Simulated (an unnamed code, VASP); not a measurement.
# TiO2 (Anatase) in two plane-wave programs

Aim: how closely do two programs agree when they are given the same cell, functional and k mesh?

Program: the unnamed code. Level of theory: plane waves, with VASP 6.6.1 beside it; band structure at LDA, band structure at PBEsol and band structure at PBE. Results are calculated unless marked as measured.

## 1. Starting point

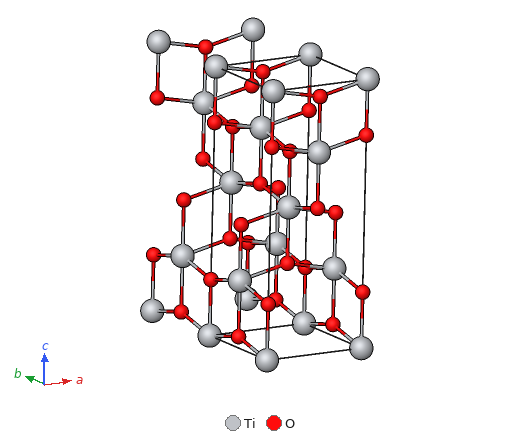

The cell as given, slightly off an axis (titanium light grey, oxygen red). 1×2×1 cells are drawn. This picture shows the conventional cell, with its axes. Some periodic images of atoms are drawn too.

Structure file:

```cif
data_structure
_symmetry_space_group_name_H-M 'I4_1/amd:1'
_symmetry_Int_Tables_number 141
_cell_length_a 3.7842
_cell_length_b 3.7842
_cell_length_c 9.5146
_cell_angle_alpha 90.000
_cell_angle_beta 90.000
_cell_angle_gamma 90.000
_cell_volume 136.25
loop_
_atom_site_label
_atom_site_type_symbol
_atom_site_symmetry_multiplicity
_atom_site_Wyckoff_symbol
_atom_site_fract_x
_atom_site_fract_y
_atom_site_fract_z
_atom_site_occupancy
Ti1 Ti 4 a 0.00000 0.00000 0.00000 1
O1 O 8 e 0.00000 0.00000 0.20810 1
```

## 2. VASP: band structure, LDA

Levels along a path test the potential and the projectors away from the mesh points.

Lines of VASP's logs that name or quote its potential files are left out.

INCAR

```
SYSTEM = TiO2
PREC = Accurate
ENCUT = 520
EDIFF = 1E-06
NELM = 100
ISMEAR = 0
SIGMA = 0.02
LREAL = .FALSE.
ALGO = Normal
GGA = CA
NBANDS = 40
LASPH = .TRUE.
LORBIT = 11
LWAVE = .FALSE.
LCHARG = .FALSE.
KPAR = 8
```

POSCAR

```
TiO2
1.0
   -1.8921000000      1.8921000000      4.7573000000
    1.8921000000     -1.8921000000      4.7573000000
    1.8921000000      1.8921000000     -4.7573000000
Ti O
2 4
Direct
    0.0000000000      0.0000000000      0.0000000000
    0.7500000000      0.2500000000      0.5000000000
    0.2081000000      0.2081000000      0.0000000000
    0.9581000000      0.4581000000      0.5000000000
    0.5419000000      0.0419000000      0.5000000000
    0.7919000000      0.7919000000      0.0000000000
```

KPOINTS

```
Automatic mesh
0
Gamma
5 5 5
0 0 0
```

KPOINTS_OPT

```
Line mode
16
Line-mode
Reciprocal
  0.00000000   0.00000000   0.00000000 GAMMA
  0.00000000   0.00000000   0.50000000 X

  0.00000000   0.00000000   0.50000000 X
 -0.07909283   0.07909283   0.50000000 Y

 -0.07909283   0.07909283   0.50000000 Y
 -0.28954641   0.28954641   0.28954641 S

 -0.28954641   0.28954641   0.28954641 S
  0.00000000   0.00000000   0.00000000 GAMMA

  0.00000000   0.00000000   0.00000000 GAMMA
  0.50000000   0.50000000  -0.50000000 Z

  0.50000000   0.50000000  -0.50000000 Z
  0.28954641   0.71045359  -0.28954641 S1

  0.28954641   0.71045359  -0.28954641 S1
  0.00000000   0.50000000   0.00000000 N

  0.00000000   0.50000000   0.00000000 N
  0.25000000   0.25000000   0.25000000 P

  0.25000000   0.25000000   0.25000000 P
  0.50000000   0.50000000  -0.07909283 Y1

  0.50000000   0.50000000  -0.07909283 Y1
  0.50000000   0.50000000  -0.50000000 Z

  0.00000000   0.00000000   0.50000000 X
  0.25000000   0.25000000   0.25000000 P
```

PAW data sets: Ti_sv and O (PBE family, release 64).

Started as:

```bash
$ mpirun -np 8 vasp_std
```

Numbers of over 12 decimals in the logs are rounded to 6 here.

Log:

```text
[banner, memory and clock lines left out]
running    8 mpi-ranks, on    1 nodes
 distrk:  each k-point on    1 cores,    8 groups
 distr:  one band on    1 cores,    1 groups

 POSCAR found type information on POSCAR TiO
 POSCAR found :  2 types and       6 ions
|                                                                             |
|           W    W    AA    RRRRR   N    N  II  N    N   GGGG   !!!           |
|           W    W   A  A   R    R  NN   N  II  NN   N  G    G  !!!           |
|           W    W  A    A  R    R  N N  N  II  N N  N  G       !!!           |
|           W WW W  AAAAAA  RRRRR   N  N N  II  N  N N  G  GGG   !            |
|           WW  WW  A    A  R   R   N   NN  II  N   NN  G    G                |
|           W    W  A    A  R    R  N    N  II  N    N   GGGG   !!!           |
|                                                                             |
|     For optimal performance we recommend to set                             |
|       NCORE = 2 up to number-of-cores-per-socket                            |
|     NCORE specifies how many cores store one orbital (NPAR=cpu/NCORE).      |
|     This setting can greatly improve the performance of VASP for DFT.       |
|     The default, NCORE=1 might be grossly inefficient on modern             |
|     multi-core architectures or massively parallel machines. Do your        |
|     Unfortunately you need to use the default for GW and RPA                |
|     calculations (for HF NCORE is supported but not extensively tested      |
|     yet).                                                                   |
|                                                                             |

|                                                                             |
|               ----> ADVICE to this user running VASP <----                  |
|                                                                             |
|     You enforced a specific xc type in the INCAR file but a different       |
|     [... a line on the potential file left out ...]
|     I HOPE YOU KNOW WHAT YOU ARE DOING!                                     |
|                                                                             |

 LDA part: xc-table for (Slater(with rela. corr.)+CA(PZ))
 , standard interpolation
 POSCAR, INCAR and KPOINTS ok, starting setup
 FFT: planning ... GRIDC
 FFT: planning ... GRID_SOFT
 FFT: planning ... GRID
 WAVECAR not read
 entering main loop
       N       E                     dE             d eps       ncg     rms          rms(c)
DAV:   1     0.624572236882E+03    0.62457E+03   -0.22824E+04  1448   0.139E+03
DAV:   2     0.111217829192E+02   -0.61345E+03   -0.55459E+03  1504   0.434E+02
DAV:   3    -0.705538905353E+02   -0.81676E+02   -0.79897E+02  1864   0.158E+02
DAV:   4    -0.752221719493E+02   -0.46683E+01   -0.46464E+01  2144   0.334E+01
DAV:   5    -0.753685553409E+02   -0.14638E+00   -0.14638E+00  1808   0.469E+00    0.323E+01
DAV:   6    -0.599389671799E+02    0.15430E+02   -0.38413E+01  1864   0.726E+01    0.118E+01
DAV:   7    -0.592918010778E+02    0.64717E+00   -0.74968E+00  1720   0.267E+01    0.103E+01
DAV:   8    -0.590955488482E+02    0.19625E+00   -0.47270E-01  1736   0.541E+00    0.685E+00
DAV:   9    -0.590984337544E+02   -0.28849E-02   -0.47540E-01  2184   0.944E+00    0.333E+00
DAV:  10    -0.589987103464E+02    0.99723E-01   -0.17027E-01  1840   0.417E+00    0.189E+00
DAV:  11    -0.589697568194E+02    0.28954E-01   -0.44854E-02  1984   0.284E+00    0.447E-01
DAV:  12    -0.589690696816E+02    0.68714E-03   -0.62187E-03  1592   0.643E-01    0.313E-01
DAV:  13    -0.589687800714E+02    0.28961E-03   -0.61257E-04  1896   0.145E-01    0.110E-01
DAV:  14    -0.589686444142E+02    0.13566E-03   -0.46999E-04  1832   0.102E-01    0.440E-02
DAV:  15    -0.589686408868E+02    0.35274E-05   -0.28630E-05  1824   0.289E-02    0.318E-02
DAV:  16    -0.589686311691E+02    0.97177E-05   -0.10573E-05  1928   0.468E-02    0.807E-03
DAV:  17    -0.589686311452E+02    0.23892E-07   -0.24092E-06  1648   0.806E-03
   1 F= -.58968631E+02 E0= -.58968631E+02  d E =-.171767E-32
 Start KPOINTS_OPT (optional k-point list driver)
k-point batch [1-18\176]
       N       E                     dE             ncg
DAV:   1    -0.620730217615E+02   -0.19495E+05     1440
DAV:   2    -0.103801650580E+05   -0.10318E+05     1520
DAV:   3    -0.116804511320E+05   -0.13003E+04     1864
DAV:   4    -0.117735899630E+05   -0.93139E+02     2168
DAV:   5    -0.117768061270E+05   -0.32162E+01     1704
DAV:   6    -0.117769038989E+05   -0.97772E-01     1960
DAV:   7    -0.117769050386E+05   -0.11396E-02     1704
DAV:   8    -0.117769050763E+05   -0.37695E-04     1784
DAV:   9    -0.117769050765E+05   -0.20930E-06     1064
[...]
k-point batch [163-176\176]
       N       E                     dE             ncg
DAV:   1     0.514122455676E+04   -0.26142E+05     1120
DAV:   2    -0.288561230953E+04   -0.80268E+04     1152
DAV:   3    -0.392278839234E+04   -0.10372E+04     1520
DAV:   4    -0.399288701081E+04   -0.70099E+02     1608
DAV:   5    -0.399496019836E+04   -0.20732E+01     1368
DAV:   6    -0.399498696418E+04   -0.26766E-01     1592
DAV:   7    -0.399498728863E+04   -0.32444E-03     1392
DAV:   8    -0.399498729274E+04   -0.41154E-05     1120
DAV:   9    -0.399498729285E+04   -0.10751E-06      824
```

Parts of OUTCAR (step 2):

```text
ion  position               nearest neighbor table
   1  0.000  0.000  0.000-   5 1.93   4 1.93   5 1.93   4 1.93   3 1.98   6 1.98
   2  0.750  0.250  0.500-   6 1.93   3 1.93   6 1.93   3 1.93   4 1.98   5 1.98
   3  0.208  0.208  0.000-   2 1.93   2 1.93   1 1.98
   4  0.958  0.458  0.500-   1 1.93   1 1.93   2 1.98
   5  0.542  0.042  0.500-   1 1.93   1 1.93   2 1.98
   6  0.792  0.792  0.000-   2 1.93   2 1.93   1 1.98

  LATTYP: Found a body centered tetragonal cell.
 ALAT       =     3.7842000000
 C/A-ratio  =     2.5142962846

 Subroutine GETGRP returns: Found 16 space group operations
 (whereof  8 operations were pure point group operations)

The static configuration has the point symmetry D_2d.
 The point group associated with its full space group is D_4h.

 Found     18 irreducible k-points:

   k-points           NKPTS =     18   k-points in BZ     NKDIM =     18   number of bands    NBANDS=     40

   dimension x,y,z NGX =    42 NGY =   42 NGZ =   42
   dimension x,y,z NGXF=    84 NGYF=   84 NGZF=   84

   ENCUT  =  520.0 eV  38.22 Ry    6.18 a.u.  10.15 10.15 10.15*2*pi/ulx,y,z

   NELECT =      48.0000    total number of electrons

 k-points in reciprocal lattice and weights: Automatic mesh
   0.00000000  0.00000000  0.00000000       0.008
   0.20000000 -0.00000000  0.00000000       0.064
   0.40000000  0.00000000  0.00000000       0.064
   0.20000000  0.20000000  0.00000000       0.064
   0.40000000  0.20000000  0.00000000       0.128
  -0.40000000  0.20000000 -0.00000000       0.128
  -0.20000000  0.20000000  0.00000000       0.032
   0.40000000  0.40000000  0.00000000       0.064
  -0.40000000  0.40000000  0.00000000       0.032
[...]
-0.40000000  0.40000000  0.40000000       0.032
  -0.40000000 -0.40000000  0.40000000       0.016

 average (electrostatic) potential at core
       1 -76.7962       2 -76.7962       3 -70.2577       4 -70.2577       5 -70.2577
       6 -70.2577

 E-fermi :   3.1859

 k-point     1 :       0.0000    0.0000    0.0000
  band No.  band energies     occupation
    ...
     20       2.2559      2.00000
     21       2.2559      2.00000
     22       2.2579      2.00000
     23       2.5496      2.00000
     24       2.5496      2.00000
     25       5.0192      0.00000
     26       5.7872      0.00000
     27       6.9356      0.00000
     28       6.9356      0.00000
     29       6.9751      0.00000
    ...

 k-point     2 :       0.2000   -0.0000    0.0000
  band No.  band energies     occupation
    ...
     20       1.5312      2.00000
     21       1.8535      2.00000
     22       2.2415      2.00000
     23       2.2645      2.00000
     24       2.5438      2.00000
     25       5.7615      0.00000
     26       5.9751      0.00000
     27       6.3330      0.00000
     28       6.5976      0.00000
     29       6.8501      0.00000
    ...

 k-point     3 :       0.4000    0.0000    0.0000
  band No.  band energies     occupation
    ...
     20       1.0792      2.00000
     21       1.1347      2.00000
     22       2.0842      2.00000
     23       2.1908      2.00000
     24       2.4065      2.00000
     25       6.1064      0.00000
     26       6.4475      0.00000
     27       6.5274      0.00000
     28       6.5960      0.00000
     29       7.0736      0.00000
    ...

  Total       -2.4786538     -2.4786538     -2.0887064      0.0000000      0.0000000      0.0000000
  in kB      -58.2931802    -58.2931802    -49.1223651      0.0000000      0.0000000      0.0000000
  external PRESSURE =     -55.2362418 kB  Pullay stress =       0.0000000 kB

  energy-cutoff  :      520.00
  volume of cell :       68.13
      direct lattice vectors                 reciprocal lattice vectors
    -1.892100000  1.892100000  4.757300000     0.000000000  0.264256646  0.105101633
     1.892100000 -1.892100000  4.757300000     0.264256646  0.000000000  0.105101633
     1.892100000  1.892100000 -4.757300000     0.264256646  0.264256646  0.000000000

 POSITION                                       TOTAL-FORCE (eV/Angst)
 -----------------------------------------------------------------------------------
      0.00000      0.00000      0.00000        -0.000000     -0.000000      0.000000
      0.00000      1.89210      2.37865        -0.000000     -0.000000     -0.000000
      0.00000      0.00000      1.97999         0.000000     -0.000000     -0.091513
      0.00000      1.89210      4.35864        -0.000000      0.000000     -0.091513
      0.00000      1.89210      0.39866        -0.000000      0.000000      0.091513
      0.00000      0.00000      7.53461         0.000000     -0.000000      0.091513
 -----------------------------------------------------------------------------------
    total drift:                                0.000000      0.000000      0.000000

  FREE ENERGIE OF THE ION-ELECTRON SYSTEM (eV)
  ---------------------------------------------------
  free  energy   TOTEN  =       -58.9686311452 eV

  energy  without entropy=      -58.9686311452  energy(sigma->0) =      -58.96863115

 total charge
# of ion       s       p       d       tot
------------------------------------------
    1        2.229   6.309   1.783  10.321
    2        2.229   6.309   1.783  10.321
    3        1.559   3.478   0.000   5.037
    4        1.559   3.478   0.000   5.037
    5        1.559   3.478   0.000   5.037
    6        1.559   3.478   0.000   5.037
--------------------------------------------------
tot         10.694  26.528   3.566  40.788

[... 3 further parts left out ...]
```

The run ends at a pressure of -5.52 GPa, with forces up to 0.092 eV/Å.

## 3. The unnamed code: band structure, LDA

The unnamed code runs on its default PAW (the set named soft_2) files.

The same cell, functional (in two slightly different forms), mesh and smearing now go to the unnamed code, which takes its cutoff from its data sets.

input.yaml

```yaml
crystal:
  lattice:
    - [-1.8921, 1.8921, 4.7573]
    - [1.8921, -1.8921, 4.7573]
    - [1.8921, 1.8921, -4.7573]
  atoms:
    - { symbol: Ti, position: [0.0, 0.0, 0.0] }
    - { symbol: Ti, position: [0.75, 0.25, 0.5] }
    - { symbol: O, position: [0.2081, 0.2081, 0.0] }
    - { symbol: O, position: [0.9581, 0.4581, 0.5] }
    - { symbol: O, position: [0.5419, 0.0419, 0.5] }
    - { symbol: O, position: [0.7919, 0.7919, 0.0] }
hamiltonian:
  xc: lda
  pseudopotentials: { kind: paw }
kpoints:
  mp_grid: { grid: [5, 5, 5] }
  band_path:
    path:
      - [0.0, 0.0, 0.0]
      - [0.0, 0.0, 0.2]
      - [0.0, 0.0, 0.4]
      - [0.0, 0.0, 0.43333]
      - [-0.01055, 0.01055, 0.5]
      - [-0.04218, 0.04218, 0.5]
      - [-0.07382, 0.07382, 0.5]
      - [-0.13521, 0.13521, 0.44388]
      - [-0.2194, 0.2194, 0.3597]
      - [-0.28955, 0.28955, 0.28955]
      - [-0.17373, 0.17373, 0.17373]
      - [-0.05791, 0.05791, 0.05791]
      - [0.06667, 0.06667, -0.06667]
      - [0.26667, 0.26667, -0.26667]
      - [0.46667, 0.46667, -0.46667]
      - [0.44388, 0.55612, -0.44388]
      - [0.3597, 0.6403, -0.3597]
      - [0.28955, 0.71045, -0.28955]
      - [0.17373, 0.62627, -0.17373]
      - [0.05791, 0.54209, -0.05791]
      - [0.03333, 0.46667, 0.03333]
      - [0.13333, 0.36667, 0.13333]
      - [0.23333, 0.26667, 0.23333]
      - [0.31667, 0.31667, 0.16224]
      - [0.41667, 0.41667, 0.0306]
      - [0.5, 0.5, -0.07909]
      - [0.5, 0.5, -0.24746]
      - [0.5, 0.5, -0.41582]
      - [0.03333, 0.03333, 0.46667]
      - [0.13333, 0.13333, 0.36667]
      - [0.25, 0.25, 0.25]
    npoints: 1
scf:
  occupations: { method: gaussian, width: 0.02 }
  n_extra_bands: 9
output:
  forces: true
  stress: true
  eigenvalues: true
  write_density: true
  write_potential: true
  elf: true
  volumetric_format: npy
```

Started as:

```bash
$ dft run input.yaml --threads 4 --pin off --max-ram 9216MiB --backend cpu --events-out ev --progress --plain --runs-dir out
```

Log:

```text
scf.n_extra_bands = 9 over 24 filled bands (N_el = 48.0): the run solves 33 bands
Engine: dft, aarch64-unknown-linux-gnu
Pseudopotentials: kind: paw
Pseudopotential: Ti, paw, valence charge 12, recommended cutoff 420 eV (normal), Ti.paw
Pseudopotential: O, paw, valence charge 6, recommended cutoff 420 eV (normal), O.paw
Functional definition: SPW92
  exchange = slater_x
  correlation = pw_c
Crystal: 6 atoms, lattice volume = 68.125 Å³
Basis set: ecut = 420 eV, 1315 PW (Γ)
Bands: 33, of which v1, the nominal top of the filled ones, is band 24 counted from 1 (23 counted from 0)
Symmetry: 16 space group operations
Space group: I41/amd (ITA 141), of the structure as read, at distance tolerance 4.1e-5 Å
k-points: 18 of 125
Non-local potential: Ti, projectors of the file, l = 0: 3, l = 1: 2, l = 2: 3, l = 3: 1
Non-local potential: O, projectors of the file, l = 0: 2, l = 1: 2, l = 2: 1
PAW form: soft (Blöchl's): semilocal exchange-correlation on the pseudo side does not see the compensation charge
PAW frozen core: Ti, regenerated for the run's functional, and the local potential with it (the file was generated under x = pbe(κ = 0.804, μ = 0.219515), c = pbe(β = 0.066725))
PAW frozen core: O, regenerated for the run's functional, and the local potential with it (the file was generated under x = pbe(κ = 0.804, μ = 0.219515), c = pbe(β = 0.066725))
PAW one-centre angular grid: Ti, 590 points (default); XC on 64 Gauss nodes
PAW one-centre angular grid: O, 110 points (default); XC on 64 Gauss nodes
Initial density: superposition of atomic densities (neutral atoms: chi_scale 0, normalization atom), corrected by the library's trained network
Initial wavefunctions: pseudopotential atomic-orbital guess
Functional: x = slater, c = lda
SCF iter   1: F=—  HF=-7130.472050 eV  |F-HF|=—  |Δ(HF+E_count)|=         —  Δρ=1.96e-2  dr2=2.34e-1  ethr=1.77e-3  ⟨swp⟩=6.2  Hψ=2433  notcnv=0  defer=2
preconditioner: auto → none  [insulator: Δε(μ)=1.812 eV  Ē_g=10.291 eV  σ=0.020 eV  W_gap=1.00  n_scr=14 (ndim 8)  ℏωp=25.4 eV  f_vac=0.102  D(μ)=0.00/eV (n_scr^D=0)  ε∞_Penn≈7.1]
SCF iter   2: F=—  HF=-7130.492487 eV  |F-HF|=—  |Δ(HF+E_count)|=   2.04e-2  Δρ=2.39e-2  dr2=3.64e-1  ethr=4.87e-4  ⟨swp⟩=2.1  Hψ=1119  notcnv=0  defer=54
SCF iter   3: F=—  HF=-7130.421315 eV  |F-HF|=—  |Δ(HF+E_count)|=   7.12e-2  Δρ=3.94e-3  dr2=5.85e-3  ethr=4.87e-4  ⟨swp⟩=2.0  Hψ=862  notcnv=0  defer=54
SCF iter   4: F=—  HF=-7130.420417 eV  |F-HF|=—  |Δ(HF+E_count)|=   8.98e-4  Δρ=9.17e-4  dr2=3.58e-4  ethr=1.22e-5  ⟨swp⟩=2.1  Hψ=1066  notcnv=0  defer=54
SCF iter   5: F=—  HF=-7130.420379 eV  |F-HF|=—  |Δ(HF+E_count)|=   3.78e-5  Δρ=5.09e-4  dr2=1.68e-4  ethr=7.47e-7  ⟨swp⟩=2.1  Hψ=1009  notcnv=0  defer=54
SCF iter   6: F=—  HF=-7130.420348 eV  |F-HF|=—  |Δ(HF+E_count)|=   3.11e-5  Δρ=1.57e-4  dr2=1.51e-5  ethr=3.50e-7  ⟨swp⟩=2.0  Hψ=651  notcnv=0  defer=54
SCF iter   7: F=—  HF=-7130.420344 eV  |F-HF|=—  |Δ(HF+E_count)|=   4.31e-6  Δρ=2.99e-5  dr2=5.35e-7  ethr=3.14e-8  ⟨swp⟩=2.3  Hψ=764  notcnv=0  defer=54
SCF iter   8: F=-7130.420344 eV  HF=-7130.420344 eV  |F-HF|=9.14e-9  |Δ(HF+E_count)|=   7.97e-8  Δρ=3.88e-6  dr2=9.63e-9  ethr=2.08e-10  ⟨swp⟩=12.4  Hψ=3779  notcnv=0
SCF 1 converged in 8 iterations: F = -7130.420344 eV  dr2 = 9.63e-9
  greatest PAW one-centre occupation: 0.999 electrons in one spin orbital (limit 2), on the Ti atom at site 1 (counted from 0), in its partial waves of l = 0
NSCF: frozen V_eff on 31 k-points
SCF converged after 8 iterations
Free energy (F): -7130.420344 eV
Harris-Foulkes:  -7130.420344 eV  (|F-HF|=9.14e-9)
Internal energy: -7130.420344 eV  (E = F + TS)
E sigma→0 (E₀):  -7130.420344 eV
Fermi energy:    7.956685 eV
--- Per-component energies (eV) ---
  E_band       = -465.891739
  E_kinetic    = 1241.101315
  E_local      = -3573.954724  (includes V_loc(G=0)·N_el)
  E_nonlocal   = 211.801374
  E_hartree    = 1377.445237
  E_xc         = -484.835320
  E_vxc        = -618.185413  (∫ρ·V_xc dr)
  E_paw        = -2580.832432  (= ΣΔE_a)
  E_vpaw       = -481.557628  (= ΣTr[D̂ρ^β])
  E_aug_tail   = 0.010172  (compensation charges beyond the density's cutoff)
  E_ewald      = -3322.195552
  E_core_change = 1.039587  (= ΣΔE_core)
  E_smearing   = -0.000000  (= −TS)
  E_closure    = 0.000000  (closes the sum)
  Σ components = -7130.420344   (vs F -7130.420344, Δ=0.00e0)
--- Forces (eV/Å), atoms counted from 1 ---
  atom   1  Ti    -0.00000000     0.00000000     0.00000000
  atom   2  Ti     0.00000000    -0.00000000    -0.00000000
  atom   3  O      0.00000000    -0.00000000    -0.12658094
  atom   4  O     -0.00000000    -0.00000000    -0.12658094
  atom   5  O     -0.00000000     0.00000000     0.12658094
  atom   6  O      0.00000000     0.00000000     0.12658094
  max |Σ_I F_I| component: 8.33e-17 eV/Å
--- Stress (GPa, compression-positive) ---
       -7.015916      -0.000000       0.000000
       -0.000000      -7.015916      -0.000000
        0.000000       0.000000      -6.138488
  P = ⅓ Tr σ = -6.7234 GPa (-67.234 kbar)
--- Band table (eV; the first three rows and the last of 18) ---
  k-point 0: bands = [... 20 lower, 6.1831, 6.1860, 6.4734, 6.4734, 8.9707, 9.7397, 10.8873, 10.8873, ... 5 higher]
  k-point 1: bands = [... 20 lower, 5.3614, 5.8065, 6.3455, 6.6940, 9.8454, 10.0647, 10.2136, 10.5322, ... 5 higher]
  k-point 2: bands = [... 20 lower, 4.6249, 5.5359, 6.6358, 6.9424, 10.0677, 10.3549, 10.4775, 10.7884, ... 5 higher]
  k-point 17: bands = [... 20 lower, 5.6228, 6.2095, 6.3607, 6.4100, 9.5827, 10.0477, 10.3466, 10.4487, ... 5 higher]
```

The job ended after 1.6 s (4 threads of Arm Neoverse V1, shared host; peak memory 0.38 GiB; 5.5 s of CPU time).

(Part 1 of 3 ends here.)

[Lines on the potential files, build, host, timing and source positions are cut from VASP's logs without a mark.]

[Logs are printed without paths, hosts, clocks, repeated set-up lines and the standing remarks that a program may print on its own settings, such as how far it seeks lower states.]

[Hosts, paths, dates, database ids (printed as entryN), source tags and the programs' standing remarks are cut or masked in the printed files.]
